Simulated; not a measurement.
# Charge state +1 of Na_i (void) in Al2O3 (R-3c)

Aim: the structure, spin and electronic states of Na_i (void) in Al2O3 (R-3c) with charge +1. The model is a cell of 80 host atoms with 1 Na put in.

Calculated with an electronic-structure code; plane-wave PAW DFT, PBEsol; relaxation and single points of a defect supercell at fixed charge in a uniform background.

## Step 1: Set-up

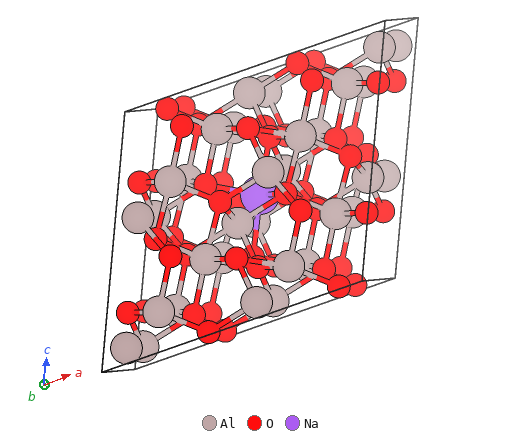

The starting structure, seen slightly off an axis (aluminium light grey, oxygen red, sodium purple). Bonds to atoms that aren't drawn are left out.

The cell holds 81 atoms: 32 Al, 48 O and 1 Na. Its edges and angles: a = 10.278 Å, b = 10.278 Å, c = 10.278 Å, α = 55.3°, β = 55.3°, γ = 55.3°. It derives from Al2O3 (space group R-3c). Nearest the centre at fractional (0.495, 0.496, 0.009): Na81 at 0.00 Å, Al63 at 1.93 Å, Al12 at 1.93 Å, O47 at 1.93 Å, O10 at 1.93 Å, O59 at 1.98 Å, O28 at 1.98 Å, O75 at 2.04 Å. The cell carries charge +1.

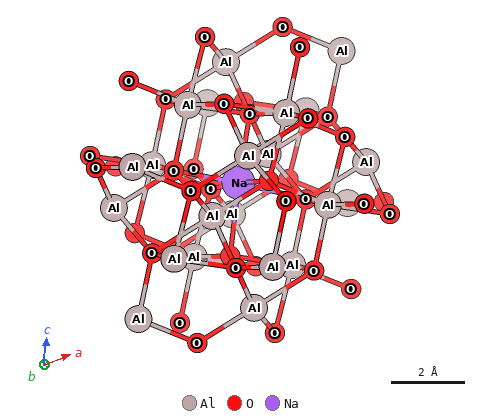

The atoms within 5 Å of the centre.

Structure file:

```xyz
81
Lattice="4.7733 2.7559 8.6752 -4.7733 2.7559 8.6752 0.0000 -5.5117 8.6752" Properties=species:S:1:pos:R:3 pbc="T T T"
Al    0.0000    0.0000    8.4317
Al    0.0000    0.0000   11.0876
Al    0.0000    0.0000    1.9253
Al    0.0000    0.0000    4.5811
O     0.9268   -1.3779    5.4220
O     1.6567    0.1137    7.5908
O    -1.6567   -0.1137    5.4220
O     0.7299    1.4916    5.4220
O    -0.7299   -1.4916    7.5908
O    -0.9268    1.3779    7.5908
Al    0.0000   -2.7559   12.7694
Al    0.0000   -2.7559   15.4252
Al    0.0000   -2.7559    6.2629
Al    0.0000   -2.7559    8.9188
O     0.9268   -4.1338    9.7597
O     1.6567   -2.6422   11.9285
O    -1.6567   -2.8696    9.7597
O     0.7299   -1.2642    9.7597
O    -0.7299   -4.2475   11.9285
O    -0.9268   -1.3779   11.9285
Al   -2.3867    1.3779   12.7694
Al   -2.3867    1.3779   15.4252
Al   -2.3867    1.3779    6.2629
Al   -2.3867    1.3779    8.9188
O    -1.4598    0.0000    9.7597
O    -0.7299    1.4916   11.9285
O    -4.0434    1.2642    9.7597
O    -1.6567    2.8696    9.7597
O    -3.1166   -0.1137   11.9285
O    -3.3135    2.7559   11.9285
Al   -2.3867   -1.3779   17.1070
Al   -2.3867   -1.3779   19.7628
Al   -2.3867   -1.3779   10.6005
Al   -2.3867   -1.3779   13.2564
O    -1.4598   -2.7559   14.0973
O    -0.7299   -1.2642   16.2661
O    -4.0434   -1.4916   14.0973
O    -1.6567    0.1137   14.0973
O    -3.1166   -2.8696   16.2661
O    -3.3135    0.0000   16.2661
Al    2.3867    1.3779   12.7694
Al    2.3867    1.3779   15.4252
Al    2.3867    1.3779    6.2629
Al    2.3867    1.3779    8.9188
O     3.3135    0.0000    9.7597
O     4.0434    1.4916   11.9285
O     0.7299    1.2642    9.7597
O     3.1166    2.8696    9.7597
O     1.6567   -0.1137   11.9285
O     1.4598    2.7559   11.9285
Al    2.3867   -1.3779   17.1070
Al    2.3867   -1.3779   19.7628
Al    2.3867   -1.3779   10.6005
Al    2.3867   -1.3779   13.2564
O     3.3135   -2.7559   14.0973
O     4.0434   -1.2642   16.2661
O     0.7299   -1.4916   14.0973
O     3.1166    0.1137   14.0973
O     1.6567   -2.8696   16.2661
O     1.4598    0.0000   16.2661
Al    0.0000    2.7559   17.1070
Al    0.0000    2.7559   19.7628
Al    0.0000    2.7559   10.6005
Al    0.0000    2.7559   13.2564
O     0.9268    1.3779   14.0973
O     1.6567    2.8696   16.2661
O    -1.6567    2.6422   14.0973
O     0.7299    4.2475   14.0973
O    -0.7299    1.2642   16.2661
O    -0.9268    4.1338   16.2661
Al    0.0000    0.0000   21.4446
Al    0.0000    0.0000   24.1004
Al    0.0000    0.0000   14.9382
Al    0.0000    0.0000   17.5940
O     0.9268   -1.3779   18.4349
O     1.6567    0.1137   20.6037
O    -1.6567   -0.1137   18.4349
O     0.7299    1.4916   18.4349
O    -0.7299   -1.4916   20.6037
O    -0.9268    1.3779   20.6037
Na   -0.0052    2.6795    8.6753
```

The host's dielectric constants go in as inputs: (3.29, 3.29, 3.26) for the electrons alone, (9.66, 9.66, 11.75) with the ions, from a response run on this crystal (DFPT, PBEsol) at that run's own cell.

The cell's shortest repeat is 9.5 Å.

## Step 2: Relaxing the atoms, PBEsol

Each atom starts 0.05 Å or so off its site in a random direction. Forces are taken at one point at (¼, ¼, ¼). The cell holds 1 electron fewer than the neutral one, with a uniform background that keeps it neutral on the whole.

qp1.relax/input.yaml

```yaml
crystal:
  lattice:
    - [2.38665266, 1.37793456, 4.33762254]
    - [-2.38665266, 1.37793456, 4.33762254]
    - [0.0, -2.75586912, 4.33762254]
  atoms:
    - { symbol: Al, position: [0.6479532, 0.6479532, 0.6479532] }
    - { symbol: Al, position: [0.8520468, 0.8520468, 0.8520468] }
    - { symbol: Al, position: [0.1479532, 0.1479532, 0.1479532] }
    - { symbol: Al, position: [0.3520468, 0.3520468, 0.3520468] }
    - { symbol: O, position: [0.44416831, 0.05583169, 0.75] }
    - { symbol: O, position: [0.94416831, 0.25, 0.55583169] }
    - { symbol: O, position: [0.05583169, 0.75, 0.44416831] }
    - { symbol: O, position: [0.75, 0.44416831, 0.05583169] }
    - { symbol: O, position: [0.25, 0.55583169, 0.94416831] }
    - { symbol: O, position: [0.55583169, 0.94416831, 0.25] }
  supercell: [2, 2, 2]
  defects:
    - { interstitial: { symbol: Na, position: [0.494839, 0.495925, 0.009237] } }
total_charge: 1
basis:
  ecutwfc: 420
  xc_grid: 2
hamiltonian:
  xc: pbesol
  pseudopotentials: { kind: paw, paw: { folder: soft_1 }, xc_functional: pbe }
kpoints:
  mp_grid: { grid: [1, 1, 1], shift: [0.25, 0.25, 0.25] }
scf:
  occupations: { method: fixed }
  max_iter: 100
output:
  forces: true
  charged_corrections: { epsilon: [3.29, 3.29, 3.26], static_epsilon: [9.66, 9.66, 11.75] }
relax:
  f_tol: 0.02
  max_steps: 80
  random_displacement: { amplitude: 0.05, seed: 773 }
checkpoint:
  write: "../qp1.relax.run"
  compress: false
  write_wavefunctions: true
  write_every: 100000
```

Run with:

```bash
$ dft run input.yaml --threads 4 --pin off --max-ram 7536MiB --backend cpu --events-out ev --progress --plain --runs-dir out
```

Numbers of over 12 decimals in the logs are rounded to 6 here.

What it wrote:

```text
[... repeated set-up lines and file paths are left out, and long positions are rounded to six places ...]
Engine: dft, aarch64-unknown-linux-gnu
Pseudopotentials: kind: paw
Pseudopotential: Al, paw, valence charge 3, recommended cutoff 420 eV (normal), soft_1/Al.paw
Pseudopotential: O, paw, valence charge 6, recommended cutoff 420 eV (normal), soft_1/O.paw
Pseudopotential: Na, paw, valence charge 9, recommended cutoff 420 eV (normal), soft_1/Na.paw
Functional definition: PBEsol
  exchange = pbesol_x
  correlation = pbesol_c
Crystal: 81 atoms, lattice volume = 684.717 Å³
Basis set: ecut = 420 eV, 13355 PW (Γ), exchange–correlation on 144×144×144 points (8 copies of the dense FFT grid, shifted against one another)
Bands: 277, of which v1, the nominal top of the filled ones, is band 196 counted from 1 (195 counted from 0)
Symmetry: 1 space group operations
k-points: 1
Non-local potential: Al, projectors of the file, l = 0: 2, l = 1: 2, l = 2: 1
Non-local potential: O, projectors of the file, l = 0: 2, l = 1: 2, l = 2: 1
Non-local potential: Na, projectors of the file, l = 0: 3, l = 1: 2, l = 2: 1
PAW form: soft (Blöchl's): semilocal exchange-correlation on the pseudo side does not see the compensation charge
PAW frozen core: Al, regenerated for the run's functional, and the local potential with it (the file was generated under x = pbe(κ = 0.804, μ = 0.219515), c = pbe(β = 0.066725))
PAW frozen core: O, regenerated for the run's functional, and the local potential with it (the file was generated under x = pbe(κ = 0.804, μ = 0.219515), c = pbe(β = 0.066725))
PAW frozen core: Na, regenerated for the run's functional, and the local potential with it (the file was generated under x = pbe(κ = 0.804, μ = 0.219515), c = pbe(β = 0.066725))
PAW one-centre angular grid: Al, 110 points (default); XC on 64 Gauss nodes
PAW one-centre angular grid: O, 110 points (default); XC on 64 Gauss nodes
PAW one-centre angular grid: Na, 110 points (default); XC on 64 Gauss nodes
Initial density: superposition of atomic densities (chi_scale 0.1, normalization cell, long waves kept (reshape's long-wave potential 0.38 eV rms))
Initial wavefunctions: pseudopotential atomic-orbital guess
Functional: x = pbesol(κ = 0.804, μ = 0.123457), c = pbesol(β = 0.046)
SCF iter   1: F=—  HF=-45341.372122 eV  |F-HF|=—  |Δ(HF+E_count)|=         —  Δρ=1.23e-1  dr2=1.02e2  ethr=3.10e-3  ⟨swp⟩=5.0  Hψ=852  notcnv=0  defer=79
preconditioner: auto → Resta (q_TF=auto, 2.486 Å⁻¹)  ε∞=3.3  [insulator: Δε(μ)=6.211 eV  Ē_g=18.293 eV  n_scr=174 (ndim 8)  ℏωp=27.8 eV  f_vac=0.000  ε∞_Penn≈3.3]
SCF iter   2: F=—  HF=-45312.787455 eV  |F-HF|=—  |Δ(HF+E_count)|=    2.86e1  Δρ=4.30e-2  dr2=8.89e0  ethr=3.10e-3  ⟨swp⟩=3.0  Hψ=491  notcnv=0  defer=79
SCF iter   3: F=—  HF=-45310.504973 eV  |F-HF|=—  |Δ(HF+E_count)|=    2.28e0  Δρ=2.03e-2  dr2=2.10e0  ethr=2.27e-3  ⟨swp⟩=3.0  Hψ=404  notcnv=0  defer=79
SCF iter   4: F=—  HF=-45310.029196 eV  |F-HF|=—  |Δ(HF+E_count)|=   4.76e-1  Δρ=2.38e-3  dr2=2.62e-2  ethr=5.35e-4  ⟨swp⟩=2.0  Hψ=402  notcnv=0  defer=79
SCF iter   5: F=—  HF=-45310.034702 eV  |F-HF|=—  |Δ(HF+E_count)|=   5.51e-3  Δρ=1.06e-3  dr2=4.97e-3  ethr=6.68e-6  ⟨swp⟩=3.0  Hψ=402  notcnv=0  defer=79
SCF iter   6: F=—  HF=-45310.035671 eV  |F-HF|=—  |Δ(HF+E_count)|=   9.69e-4  Δρ=4.31e-4  dr2=9.05e-4  ethr=1.27e-6  ⟨swp⟩=2.0  Hψ=469  notcnv=0  defer=79
SCF iter   7: F=—  HF=-45310.035641 eV  |F-HF|=—  |Δ(HF+E_count)|=   3.01e-5  Δρ=8.29e-5  dr2=5.40e-5  ethr=2.31e-7  ⟨swp⟩=2.0  Hψ=399  notcnv=0  defer=79
SCF iter   8: F=-45310.035669 eV  HF=-45310.035674 eV  |F-HF|=4.14e-6  |Δ(HF+E_count)|=   3.26e-5  Δρ=3.85e-5  dr2=7.87e-6  ethr=2.55e-9  ⟨swp⟩=4.0  Hψ=816  notcnv=0
SCF 1 converged in 8 iterations: F = -45310.035669 eV  dr2 = 7.87e-6
  greatest PAW one-centre occupation: 1.013 electrons in one spin orbital (limit 2), on the Na atom at site 80 (counted from 0), in its partial waves of l = 1
relax step   1: F+E_penalty+E_count = -45310.03566942 eV  Δ(F+E_penalty+E_count) = +0.000e0 eV  max|allowed force component| = 7.125e0 eV/Å  Δτ_max = 0.0000 Å  (8 SCF iters, dr2 threshold 1.00e-5 eV, accepted)
[... the SCF cycles and remarks between the steps are left out from here to the last step ...]
relax step   2: F+E_penalty+E_count = -45312.53209294 eV  Δ(F+E_penalty+E_count) = -2.496e0 eV  max|allowed force component| = 4.197e0 eV/Å  Δτ_max = 0.1051 Å  (5 SCF iters, dr2 threshold 1.00e-4 eV, accepted)
relax step   3: F+E_penalty+E_count = -45314.16793759 eV  Δ(F+E_penalty+E_count) = -1.636e0 eV  max|allowed force component| = 3.864e-1 eV/Å  Δτ_max = 0.1569 Å  (6 SCF iters, dr2 threshold 1.00e-4 eV, accepted)
relax step   4: F+E_penalty+E_count = -45314.20630818 eV  Δ(F+E_penalty+E_count) = -3.837e-2 eV  max|allowed force component| = 1.079e-1 eV/Å  Δτ_max = 0.0341 Å  (5 SCF iters, dr2 threshold 9.33e-6 eV, accepted)
relax step   5: F+E_penalty+E_count = -45314.20997800 eV  Δ(F+E_penalty+E_count) = -3.670e-3 eV  max|allowed force component| = 3.156e-3 eV/Å  Δτ_max = 0.0057 Å  (5 SCF iters, dr2 threshold 7.28e-7 eV, accepted)
iter 1 solved again at ethr=4.21e-11 eV; its pass at ethr=3.10e-3 eV (dr2=1.65e-7 eV) is discarded
SCF iter   1: F=—  HF=-45314.209979 eV  |F-HF|=—  |Δ(HF+E_count)|=         —  Δρ=4.89e-6  dr2=1.66e-7  ethr=4.21e-11  ⟨swp⟩=1.0  Hψ=629  notcnv=0  defer=77
SCF iter   2: F=-45314.209978 eV  HF=-45314.209978 eV  |F-HF|=8.05e-9  |Δ(HF+E_count)|=   1.10e-6  Δρ=2.56e-6  dr2=5.10e-8  ethr=2.55e-11  ⟨swp⟩=2.0  Hψ=821  notcnv=0
SCF 6 converged in 2 iterations: F = -45314.209978 eV  dr2 = 5.10e-8
relax step   6: F+E_penalty+E_count = -45314.20997804 eV  Δ(F+E_penalty+E_count) = -4.208e-8 eV  max|allowed force component| = 3.149e-3 eV/Å  Δτ_max = 0.0000 Å  (2 SCF iters, accepted)
NSCF: frozen V_eff on 1 k-points
the band table was solved once a step of the walk had ended and its energy, with any forces and stress, was formed, with the checks that follow a solve (1432 applications of the Hamiltonian). They found nothing against the state; [...]
SCF converged after 2 iterations
Free energy (F): -45314.209978 eV
Harris-Foulkes:  -45314.209978 eV  (|F-HF|=8.05e-9)
Internal energy: -45314.209978 eV  (E = F + TS)
E sigma→0 (E₀):  -45314.209978 eV
Fermi energy:    7.638800 eV
--- Per-component energies (eV) ---
  E_band       = 361.014860
  E_kinetic    = 9208.329237
  E_local      = -17112.585897  (includes V_loc(G=0)·N_el)
  E_nonlocal   = 3108.513701
  E_hartree    = 6468.572819
  E_xc         = -4712.946328
  E_vxc        = -5457.248517  (∫ρ·V_xc dr)
  E_paw        = -22462.863843  (= ΣΔE_a)
  E_vpaw       = -2323.176622  (= ΣTr[D̂ρ^β])
  E_aug_tail   = 0.038293  (compensation charges beyond the density's cutoff)
  E_ewald      = -19813.628924
  E_core_change = 2.360964  (= ΣΔE_core)
  E_smearing   = -0.000000  (= −TS)
  E_closure    = -0.000000  (closes the sum)
  E_deformation_potential = 18.893016  (in the stress; not in F)
  Σ components = -45314.209978   (vs F -45314.209978, Δ=0.00e0)
--- Forces (eV/Å), atoms counted from 1 ---
  atom   1  Al    -0.00017507    -0.00112812    -0.00074238
  atom   2  Al     0.00092104    -0.00147007     0.00048133
  [... 7 atoms left out ...]
  atom  10  O      0.00108581    -0.00014352    -0.00069200
  [... 1 atom left out ...]
  atom  12  Al    -0.00019718    -0.00028968     0.00059570
  [... 15 atoms left out ...]
  atom  28  O      0.00058784    -0.00052393    -0.00192375
  [... 7 atoms left out ...]
  atom  36  O      0.00071122     0.00007452     0.00051023
  [... 10 atoms left out ...]
  atom  47  O     -0.00027481    -0.00026867    -0.00029840
  [... 11 atoms left out ...]
  atom  59  O     -0.00028325    -0.00035234     0.00129079
  [... 3 atoms left out ...]
  atom  63  Al     0.00028148     0.00157891    -0.00000403
  [... 11 atoms left out ...]
  atom  75  O     -0.00170082     0.00022665    -0.00028355
  [... 5 atoms left out ...]
  atom  81  Na    -0.00018235     0.00143181    -0.00007813
  max |Σ_I F_I| component: 2.09e-5 eV/Å
--- Charged-cell corrections in eV (Makov–Payne, q = +1.000 e, ε = [9.660, 9.660, 11.750]) ---
  F (periodic)     = -45314.209978  (uncorrected; the corrections below are reported, never added to it)
  E_corr1          = +0.228800  (monopole, q²α_M/2ε̄L, of the cell on which ε is isotropic)
  F Makov-Payne    = -45313.981178  (F + E_corr1; no measured alignment; for a localised charge, not one spread in a band: unchecked)
  no potential alignment in this run, which stands beside a crystal: run the host's input off dft write-host-input, and read the two finished runs by dft place-levels (neither reads a slab, a wire or a sheet, whose cell leaves a vacuum)
--- Band table (eV) ---
  k-point 0: bands = ["-40.7562", "-13.4554", "-13.0819", "-13.0818", [... 269 left out ...] "20.7298", "20.8448", "20.8449", "20.8621"]
--- Relaxed structure (6 steps of the walk, 6 accepted, 0 SCFs on fresh bases) ---
  F+E_penalty+E_count = -45314.20997804 eV   max|allowed force component| = 3.149e-3 eV/Å
  atoms:
    - { symbol: Al, position: [0.319097, 0.321973, 0.328773] }
    - { symbol: Al, position: [0.427570, 0.424310, 0.426254] }
    [... 7 atoms left out ...]
    - { symbol: O, position: [0.275626, 0.464676, 0.125005] }
    [... 1 atom left out ...]
    - { symbol: Al, position: [0.414618, 0.414857, 0.915187] }
    [... 15 atoms left out ...]
    - { symbol: O, position: [0.374910, 0.723933, 0.035499] }
    [... 7 atoms left out ...]
    - { symbol: O, position: [0.464410, 0.624665, 0.776221] }
    [... 10 atoms left out ...]
    - { symbol: O, position: [0.534914, 0.375146, 0.224270] }
    [... 11 atoms left out ...]
    - { symbol: O, position: [0.624417, 0.275881, 0.964986] }
    [... 3 atoms left out ...]
    - { symbol: Al, position: [0.584703, 0.584943, 0.085311] }
    [... 11 atoms left out ...]
    - { symbol: O, position: [0.723694, 0.535132, 0.875493] }
    [... 5 atoms left out ...]
    - { symbol: Na, position: [0.499655, 0.499899, 0.000256] }
```

Run time: 52 s. Hardware: 4 threads of Arm Neoverse V1, shared host; peak memory 1.4 GiB; 3.1 min of CPU time.

Relaxation path:

| step | energy less that of the first step (eV) | largest force component (eV/Å) |
| --- | --- | --- |
| 1 | 0.0000 | 7.1247 |
| 2 | -2.4964 | 4.1974 |
| 3 | -4.1323 | 0.3864 |
| 4 | -4.1706 | 0.1079 |
| 5 | -4.1743 | 0.0032 |
| 6 | -4.1743 | 0.0031 |

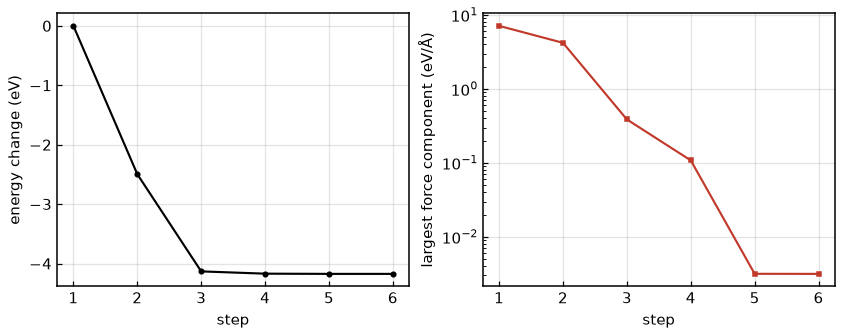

Energy and largest force along the relaxation.

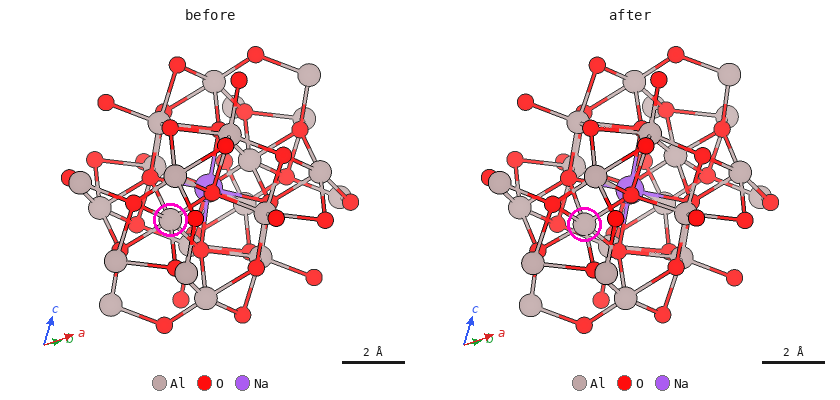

Before and after: the atoms that start within 5 Å of the centre. Al12, which moves most, is ringed if it is among them.

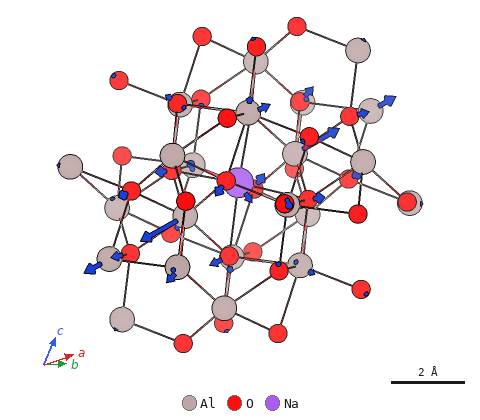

Displacements in the relaxation from the typed sites near the centre, exaggerated, the mean shift taken out; the longest in the cell stands for 0.29 Å.

The atoms that moved most (Å, from the sites as typed, ahead of the random displacement, the mean shift of all atoms taken out):

| atom | dx | dy | dz | length |
| --- | --- | --- | --- | --- |
| Al12 | 0.000 | -0.001 | -0.288 | 0.288 |
| Al63 | 0.000 | -0.001 | 0.288 | 0.288 |
| Al11 | 0.000 | -0.001 | -0.138 | 0.138 |
| Al64 | 0.000 | -0.001 | 0.138 | 0.138 |
| O28 | -0.008 | -0.035 | 0.083 | 0.090 |
| O36 | -0.034 | -0.011 | -0.083 | 0.090 |
| O10 | 0.026 | -0.025 | -0.082 | 0.090 |
| O47 | 0.034 | 0.009 | 0.083 | 0.090 |

The largest force component ends at 0.0031 eV/Å, within the tolerance of 0.02 eV/Å. The energy fell by 4.17 eV, counted from the randomly displaced start.

Neighbours of Na81 at the end:

| atom | distance (Å) |
| --- | --- |
| O10 | 2.035 |
| O47 | 2.035 |
| O59 | 2.035 |
| O75 | 2.035 |
| O36 | 2.035 |
| O28 | 2.035 |
| Al63 | 2.213 |
| Al12 | 2.213 |

(Continued in part 2 of 2.)

[Logs are printed without paths, hosts, clocks, repeated set-up lines and the standing remarks that a program may print on its own settings, such as how far it seeks lower states.]

[Hosts, paths, dates, database ids (printed as entryN), source tags and the programs' standing remarks are cut or masked in the printed files.]

[A defect's name tells the site on which it was built; relaxed atoms can leave that site.]

[For some hosts the program warned that the k-mesh of the response run may be too coarse for force constants and the static dielectric constant; such warnings are not shown here.]
